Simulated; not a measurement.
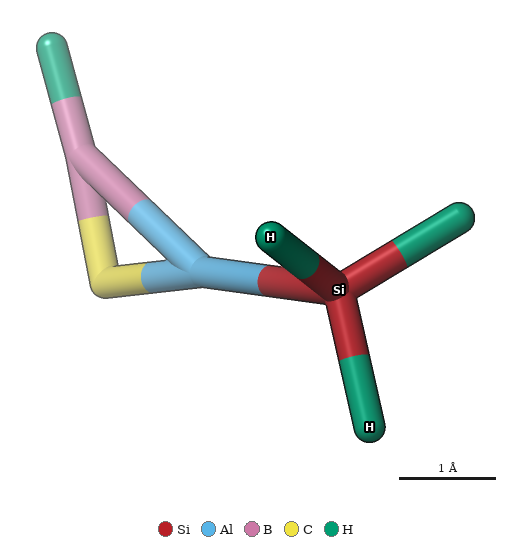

Fig. 1: The input geometry (stick view, seen at a tilt). Sticks mark near contacts. Bond lengths as drawn: Al–B 2.37 Å, Al–C 1.78 Å, Al–Si 2.44 Å, B–C 1.37 Å, B–H 1.18 Å and H–Si 1.49 Å.

CH4AlBSi: single-point calculation

System: CH4AlBSi.
Method: RKS PBE0-D4/def2-TZVPP.

The geometry comes from this level: PBE0-D4/def2-TZVP.

## What the program printed
```
Functional definition: PBE0
  name "PBE0"
  cite "Adamo & Barone, J. Chem. Phys. 110, 6158 (1999) doi:10.1063/1.478522"
  cite "Perdew, Burke & Ernzerhof, Phys. Rev. Lett. 77, 3865 (1996) doi:10.1103/PhysRevLett.77.3865"
  parent pbe
  parameter a = 0.25
  parameter kappa = 0.804
  parameter beta = 0.06672455060314922
  exchange = (1 - a)*pbe_x(kappa = kappa, mu = beta*pi^2/3) + a*exact_x
  correlation = pbe_c(beta = beta)
1176 factors; their error is unknown
mean field evaluation 1: about -16230.7707 eV, gradient 6.5e1 eV
mean field evaluation 2: about -16150.3171 eV, gradient 1.4e2 eV
mean field evaluation 4: about -16241.3536 eV, gradient 1.7e1 eV
mean field evaluation 8: about -16242.2300 eV, gradient 2.4e-1 eV
mean field evaluation 16: about -16242.2566 eV, gradient 6.4e-5 eV
mean field -16242.25660278 eV, -596.8919207551 hartree, gradient 6.4e-5 eV, S^2 0.000000; 0 other end points of the search recorded, 0 dependent functions left out
reference -16242.25663954 eV, -596.8919221060 hartree; 21, 21 occupied and 181, 181 virtual orbitals, 1176 factors
Total energy: -16242.38440598 eV, -596.8966174360 hartree
```

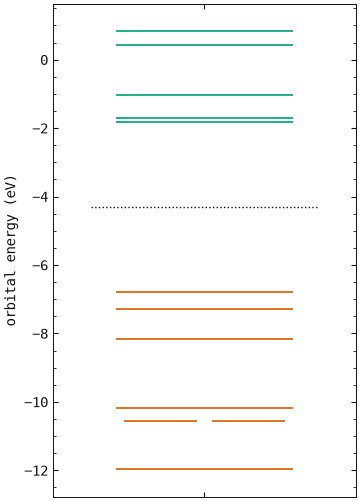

Fig. 2: Orbital energies near the frontier; the dotted line parts filled from empty levels, and levels within 0.02 eV of each other stand side by side. Highest filled −6.78 eV, lowest empty −1.82 eV, 4.96 eV apart.

This output came from the following input.

## The input
```yaml
crystal:
  periodic: [false, false, false]
  atoms:
    - {symbol: Si, position_ang: [0.586822, 1.524024, 0.922701]}
    - {symbol: Al, position_ang: [0.266479, -0.615237, -0.216884]}
    - {symbol: B, position_ang: [-1.028214, -2.215646, -1.395624]}
    - {symbol: C, position_ang: [0.282285, -2.215704, -0.990550]}
    - {symbol: H, position_ang: [0.330413, 2.637618, -0.027791]}
    - {symbol: H, position_ang: [-0.360195, 1.626504, 2.063726]}
    - {symbol: H, position_ang: [1.981212, 1.618157, 1.428626]}
    - {symbol: H, position_ang: [-2.127557, -2.353242, -1.802378]}
basis:
  gaussian: {orbitals: def2-TZVPP}
hamiltonian: {xc: pbe0, dispersion: d4}
output: {orbitals: {seedname: orbitals}}
```

Run as:
```bash
dft run in.yaml --threads 2 --pin off --events-out ev --progress --plain --max-ram 4352MiB
```

## Summary

| quantity | value |
| --- | --- |
| outcome | converged |
| total energy | −16242.3844 eV |
| mean-field energy | −16242.2566 eV |
| dispersion energy | −0.1278 eV |
| SCF solution under orbital rotations | stable |
| HOMO | −6.78 eV |
| LUMO | −1.82 eV |
| hardware | 2 threads of Intel Xeon, 15 GiB of memory available, shared host |
| wall time | 2.1 s (CPU time 4.1 s) |
| peak memory | 0.41 GiB |
